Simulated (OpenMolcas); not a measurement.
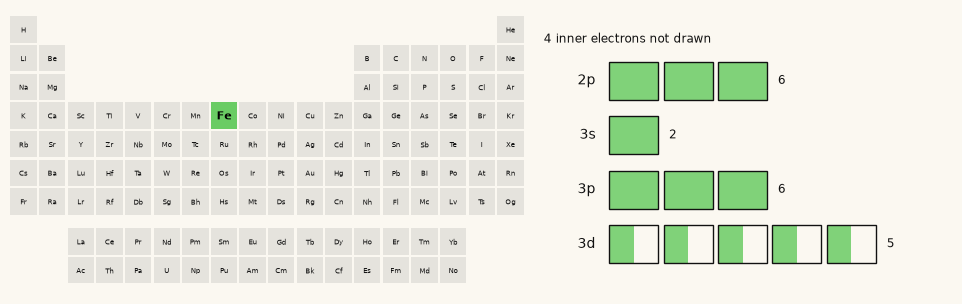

Left, the place of iron in the periodic table; right, the outer shells of the leading configuration of the lowest level: a box for each of the 2l + 1 orbitals, shaded by the share of the shell that is filled, with the electron count at the right.

## Run report: Fe³⁺, multiconfigurational calculation (part 1 of 2)

- system: Fe³⁺, among 5 point charges of −2.6 e at 1.91 Å, square pyramid (C4v), axial distortion 1.16, whose field is part of the energies.
- method: state-averaged CASSCF, active space 5 electrons in the shell 3d, basis ANO-RCC-VDZP, DKH2 scalar Hamiltonian, spin-orbit coupling by RASSI with atomic mean-field integrals (OpenMolcas)

**The input**
```
&GATEWAY
Coord
1

Fe 0.0 0.0 0.0
Basis=ANO-RCC-VDZP
Group=NoSym
NoMove
AngMom=0.0 0.0 0.0
AMFI
XField
5 Angstrom 0
1.910000 0.000000 0.000000 -2.600000
0.000000 1.910000 0.000000 -2.600000
-1.910000 0.000000 0.000000 -2.600000
0.000000 -1.910000 0.000000 -2.600000
0.000000 0.000000 2.215600 -2.600000
&SEWARD
&RASSCF
FileOrb=start.orb
Symmetry=1
Spin=6
nActEl=5 0 0
Inactive=9
Ras2=5
CIRoot=1 1 1
SDav=1
CIMx=300
Iter=120 100
PrWF=0.3
OrbListing=Nothing
MaxOrb=0
>>> COPY $Project.JobIph JOB001
&RASSCF
FileOrb=start.orb
Symmetry=1
Spin=4
nActEl=5 0 0
Inactive=9
Ras2=5
CIRoot=24 24 1
SDav=24
CIMx=300
Iter=120 100
PrWF=0.3
OrbListing=Nothing
MaxOrb=0
>>> COPY $Project.JobIph JOB002
&RASSCF
FileOrb=start.orb
Symmetry=1
Spin=2
nActEl=5 0 0
Inactive=9
Ras2=5
CIRoot=75 75 1
SDav=75
CIMx=300
Iter=120 100
PrWF=0.3
OrbListing=Nothing
MaxOrb=0
>>> COPY $Project.JobIph JOB003
&RASSI
NrOfJobIphs=3 1 24 75
1
1 2 3 4 5 6 7 8 9 10 11 12 13 14 15 16 17 18 19 20 21 22 23 24
1 2 3 4 5 6 7 8 9 10 11 12 13 14 15 16 17 18 19 20 21 22 23 24 25 26 27
28 29 30 31 32 33 34 35 36 37 38 39 40 41 42 43 44 45 46 47 48 49 50 51
52 53 54 55 56 57 58 59 60 61 62 63 64 65 66 67 68 69 70 71 72 73 74 75
IphNames
JOB001
JOB002
JOB003
EJob
SpinOrbit
DIPRint=1.0
SOCoupling=1000.0
Subsets=2
Property=9
'ANGMOM' 1 'ANGMOM' 2 'ANGMOM' 3 'MLTPL  1' 1 'MLTPL  1' 2 'MLTPL  1' 3
'AMFI' 1 'AMFI' 2 'AMFI' 3
SOProperty=3
'ANGMOM' 1 'ANGMOM' 2 'ANGMOM' 3
```

The file start.orb holds starting orbitals from an earlier step. A driver script formed the levels outside the program, from RASSI's spin-orbit matrix and the active-space energies, averaged over the components of each term or state.

Hardware: 1 thread of AMD EPYC (Zen 3), 64 GiB of memory available, shared host.

Command:
```bash
OMP_NUM_THREADS=1 MOLCAS_MEM=1689 MOLCAS_PROJECT=a pymolcas a.inp > a.log  # once for each step of the input, in one work folder
```

**Log (extracts)**
```
--- SEWARD ---
Basis set label: FE.ANO-RCC...5S4P2D1F.

      Electronic valence basis set:
      ------------------
      Associated Effective Charge  26.000000 au
      Associated Actual Charge     26.000000 au
      Nuclear Model: Point charge

      Shell  nPrim  nBasis  Cartesian Spherical Contaminant
         s      21       5        X
         p      15       4        X
         d      10       2                 X
         f       6       1                 X
                  Relativistic Douglas-Kroll-Hess integrals:
                    - DKH order of Hamiltonian: 2
                    - DKH order of Properties : 0
                  Atomic mean-field integrals
--- RASSCF ---
Wave function specifications:
      -----------------------------

      Number of closed shell electrons          18
      Number of electrons in active shells       5
      Max number of holes in RAS1 space          0
      Max nr of electrons in RAS3 space          0
      Number of inactive orbitals                9
      Number of active orbitals                  5
      Number of secondary orbitals              20
      Spin quantum number                      2.5
      State symmetry                             1
Orbital specifications:
      -----------------------

      Symmetry species                           1
                                                 a
      Frozen orbitals                            0
      Inactive orbitals                          9
      Active orbitals                            5
      RAS1 orbitals                              0
      RAS2 orbitals                              5
      RAS3 orbitals                              0
      Secondary orbitals                        20
      Deleted orbitals                           0
      Number of basis functions                 34
      Number of CSFs                             1
      Number of root(s) required                 1
      Iter CI   SX   CI       RASSCF       Energy    max ROT     max BLB   max BLB  Level Ln srch  Step   QN
          iter iter root      energy       change     param      element    value   shift minimum  type update
 Nr of preliminary CI iterations:   1
      Total energies have been shifted. Add                -1000.00 au
        1   1    9    1  -279.71097898    0.00E+00  -1.85E-01*  14  27 1  4.33E-01*  0.31   0.00    SX    NO
        2   1    9    1  -279.99201887   -2.81E-01*  5.51E-02    9  22 1  2.35E-01*  0.62   0.00    SX    NO
        3   1    8    1  -280.01545544   -2.34E-02* -2.04E-02   14  27 1  3.37E-02*  0.52   0.00    SX    NO
        4   1    8    1  -280.01824343   -2.79E-03*  1.56E-02    9  22 1  1.56E-02*  0.54   0.00    SX    NO
        5   1    8    1  -280.01887244   -6.29E-04*  1.70E-02   12  19 1  5.60E-03*  0.53   1.46    QN   YES
        6   1    7    1  -280.01918117   -3.09E-04*  6.01E-03    9  22 1 -5.58E-03*  0.53   1.35    QN   YES
        7   1    7    1  -280.01922036   -3.92E-05*  1.08E-03    9  22 1 -1.44E-03*  0.53   1.18    QN   YES
        8   1    7    1  -280.01922292   -2.57E-06*  6.29E-04   12  16 1 -2.40E-04*  0.53   1.28    QN   YES
        9   1    6    1  -280.01922321   -2.89E-07*  1.99E-04    7  20 1  9.31E-05   0.53   1.18    QN   YES
       10   1    6    1  -280.01922323   -2.17E-08*  5.91E-05    9  22 1  3.24E-05   0.53   1.26    QN   YES
       11   1    5    1  -280.01922324   -2.20E-09   7.16E-06    9  12 1  5.80E-06   0.53   1.16    QN   YES
      Convergence after 11 iterations
       12   1    5    1  -280.01922324   -1.13E-10   7.16E-06    9  12 1  1.53E-06   0.53   1.16    QN   YES
      Natural orbitals and occupation numbers for root  1
      sym 1:   1.000000   1.000000   1.000000   1.000000   1.000000
::    RASSCF root number  1 Total energy:  -1280.01922324
--- RASSCF ---
Wave function specifications:
      -----------------------------

      Number of closed shell electrons          18
      Number of electrons in active shells       5
      Max number of holes in RAS1 space          0
      Max nr of electrons in RAS3 space          0
      Number of inactive orbitals                9
      Number of active orbitals                  5
      Number of secondary orbitals              20
      Spin quantum number                      1.5
      State symmetry                             1
Orbital specifications:
      -----------------------

      Symmetry species                           1
                                                 a
      Frozen orbitals                            0
      Inactive orbitals                          9
      Active orbitals                            5
      RAS1 orbitals                              0
      RAS2 orbitals                              5
      RAS3 orbitals                              0
      Secondary orbitals                        20
      Deleted orbitals                           0
      Number of basis functions                 34
      Number of CSFs                            24
      Number of root(s) required                24
      Iter CI   SX   CI       RASSCF       Energy    max ROT     max BLB   max BLB  Level Ln srch  Step   QN
          iter iter root      energy       change     param      element    value   shift minimum  type update
 Nr of preliminary CI iterations:   1
      Total energies have been shifted. Add                -1000.00 au
        1   1    8    0  -279.80604337    0.00E+00   1.46E-02   10  23 1 -2.49E-02*  0.51   0.00    SX    NO
        2   1    8    0  -279.80770532   -1.66E-03*  4.04E-03    7  22 1 -2.20E-02*  0.48   0.00    SX    NO
        3   1    7    0  -279.80790994   -2.05E-04*  4.27E-03   12  25 1 -2.95E-03*  0.49   0.00    SX    NO
        4   1    7    0  -279.80795162   -4.17E-05*  1.99E-03    7  22 1 -2.84E-03*  0.49   0.00    SX    NO
        5   1    7    0  -279.80796475   -1.31E-05*  3.67E-03   12  19 1  8.23E-04*  0.49   1.73    QN   YES
        6   1    6    0  -279.80797332   -8.56E-06* -5.74E-04    7  22 1  5.40E-04*  0.48   1.15    QN   YES
        7   1    6    0  -279.80797364   -3.25E-07*  5.30E-05    7  22 1  1.42E-04*  0.48   1.16    QN   YES
        8   1    5    0  -279.80797366   -1.75E-08* -1.51E-05    7  22 1  1.29E-05   0.48   1.15    QN   YES
        9   1    4    0  -279.80797366   -6.26E-10  -2.73E-06    7  22 1 -1.66E-06   0.48   1.07    QN   YES
      Convergence after  9 iterations
       10   1    4    0  -279.80797366   -9.32E-12  -2.73E-06    7  22 1 -4.89E-07   0.48   1.07    QN   YES
      Natural orbitals and occupation numbers for root  1
      sym 1:   1.000000   1.000000   1.762242   1.000000   0.237758
      Natural orbitals and occupation numbers for root  2
      sym 1:   1.023256   1.721170   0.958514   1.022864   0.274197
      Natural orbitals and occupation numbers for root  3
      sym 1:   0.958514   1.022864   1.023256   1.721170   0.274197
::    RASSCF root number  1 Total energy:  -1279.88102524
::    RASSCF root number  2 Total energy:  -1279.87348796
::    RASSCF root number  3 Total energy:  -1279.87348796
::    RASSCF root number  4 Total energy:  -1279.86922002
::    RASSCF root number  5 Total energy:  -1279.86040556
::    RASSCF root number  6 Total energy:  -1279.85965404
::    RASSCF root number  7 Total energy:  -1279.85965404
::    RASSCF root number  8 Total energy:  -1279.85882137
::    RASSCF root number  9 Total energy:  -1279.85343707
::    RASSCF root number 10 Total energy:  -1279.85343707
::    RASSCF root number 11 Total energy:  -1279.84955382
::    RASSCF root number 12 Total energy:  -1279.83010026
::    RASSCF root number 13 Total energy:  -1279.82752214
::    RASSCF root number 14 Total energy:  -1279.81294992
::    RASSCF root number 15 Total energy:  -1279.81245381
::    RASSCF root number 16 Total energy:  -1279.79562121
::    RASSCF root number 17 Total energy:  -1279.79562121
::    RASSCF root number 18 Total energy:  -1279.73735294
::    RASSCF root number 19 Total energy:  -1279.72861150
::    RASSCF root number 20 Total energy:  -1279.72861150
::    RASSCF root number 21 Total energy:  -1279.71840531
::    RASSCF root number 22 Total energy:  -1279.70892894
::    RASSCF root number 23 Total energy:  -1279.70892894
::    RASSCF root number 24 Total energy:  -1279.69407602
--- RASSCF ---
Wave function specifications:
      -----------------------------

      Number of closed shell electrons          18
      Number of electrons in active shells       5
      Max number of holes in RAS1 space          0
      Max nr of electrons in RAS3 space          0
      Number of inactive orbitals                9
      Number of active orbitals                  5
      Number of secondary orbitals              20
      Spin quantum number                      0.5
      State symmetry                             1
Orbital specifications:
      -----------------------

      Symmetry species                           1
                                                 a
      Frozen orbitals                            0
      Inactive orbitals                          9
      Active orbitals                            5
      RAS1 orbitals                              0
      RAS2 orbitals                              5
      RAS3 orbitals                              0
      Secondary orbitals                        20
      Deleted orbitals                           0
      Number of basis functions                 34
      Number of CSFs                            75
      Number of root(s) required                75
      Iter CI   SX   CI       RASSCF       Energy    max ROT     max BLB   max BLB  Level Ln srch  Step   QN
          iter iter root      energy       change     param      element    value   shift minimum  type update
 Nr of preliminary CI iterations:   1
      Total energies have been shifted. Add                -1000.00 au
        1   1    9    0  -279.68239159    0.00E+00  -8.55E-03   11  24 1 -1.44E-02*  0.47   0.00    SX    NO
        2   1    8    0  -279.68299545   -6.04E-04*  2.47E-03    7  22 1 -1.40E-02*  0.45   0.00    SX    NO
        3   1    8    0  -279.68307510   -7.96E-05*  2.31E-03   11  24 1 -1.43E-03*  0.46   0.00    SX    NO
        4   1    7    0  -279.68309161   -1.65E-05*  1.21E-03    7  22 1 -2.01E-03*  0.46   0.00    SX    NO
        5   1    7    0  -279.68309652   -4.91E-06*  1.76E-03   12  19 1  3.20E-04*  0.46   1.36    QN   YES
        6   1    6    0  -279.68309919   -2.67E-06* -6.67E-04    7  22 1  3.78E-04*  0.46   1.36    QN   YES
        7   1    6    0  -279.68309948   -2.89E-07*  2.52E-05    7  22 1  8.19E-05   0.46   1.05    QN   YES
        8   1    5    0  -279.68309949   -4.71E-09  -6.89E-06    7  22 1  1.41E-05   0.46   1.29    QN   YES
      Convergence after  8 iterations
        9   1    5    0  -279.68309949   -3.66E-10  -6.89E-06    7  22 1 -1.19E-06   0.46   1.29    QN   YES
      Natural orbitals and occupation numbers for root  1
      sym 1:   0.396281   1.000000   1.369100   1.000000   1.234619
      Natural orbitals and occupation numbers for root  2
      sym 1:   0.326970   1.591994   0.918316   1.067568   1.095151
      Natural orbitals and occupation numbers for root  3
      sym 1:   0.326970   1.067568   1.591994   1.095151   0.918316
::    RASSCF root number  1 Total energy:  -1279.79965505
::    RASSCF root number  2 Total energy:  -1279.79961712
::    RASSCF root number  3 Total energy:  -1279.79961712
::    RASSCF root number  4 Total energy:  -1279.79873046
::    RASSCF root number  5 Total energy:  -1279.79738475
::    RASSCF root number  6 Total energy:  -1279.79308527
::    RASSCF root number  7 Total energy:  -1279.79308527
::    RASSCF root number  8 Total energy:  -1279.79174418
::    RASSCF root number  9 Total energy:  -1279.79053500
::    RASSCF root number 10 Total energy:  -1279.78943781
::    RASSCF root number 11 Total energy:  -1279.78943780
::    RASSCF root number 12 Total energy:  -1279.78711099
::    RASSCF root number 13 Total energy:  -1279.78630290
::    RASSCF root number 14 Total energy:  -1279.77576663
::    RASSCF root number 15 Total energy:  -1279.77452217
::    RASSCF root number 16 Total energy:  -1279.77452217
::    RASSCF root number 17 Total energy:  -1279.77336233
::    RASSCF root number 18 Total energy:  -1279.77199691
::    RASSCF root number 19 Total energy:  -1279.76947877
::    RASSCF root number 20 Total energy:  -1279.76947876
::    RASSCF root number 21 Total energy:  -1279.76529337
::    RASSCF root number 22 Total energy:  -1279.76312929
::    RASSCF root number 23 Total energy:  -1279.76312929
::    RASSCF root number 24 Total energy:  -1279.76198406
::    RASSCF root number 25 Total energy:  -1279.75840403
::    RASSCF root number 26 Total energy:  -1279.75445677
::    RASSCF root number 27 Total energy:  -1279.75411187
::    RASSCF root number 28 Total energy:  -1279.75001410
::    RASSCF root number 29 Total energy:  -1279.75001409
::    RASSCF root number 30 Total energy:  -1279.74344869
```

(Continued in part 2.) Outcome of the run: converged.

The OpenMolcas run behind this took 32 s (wall time) on one thread of AMD EPYC 7R13 (Zen 3). The machine was shared with other jobs.
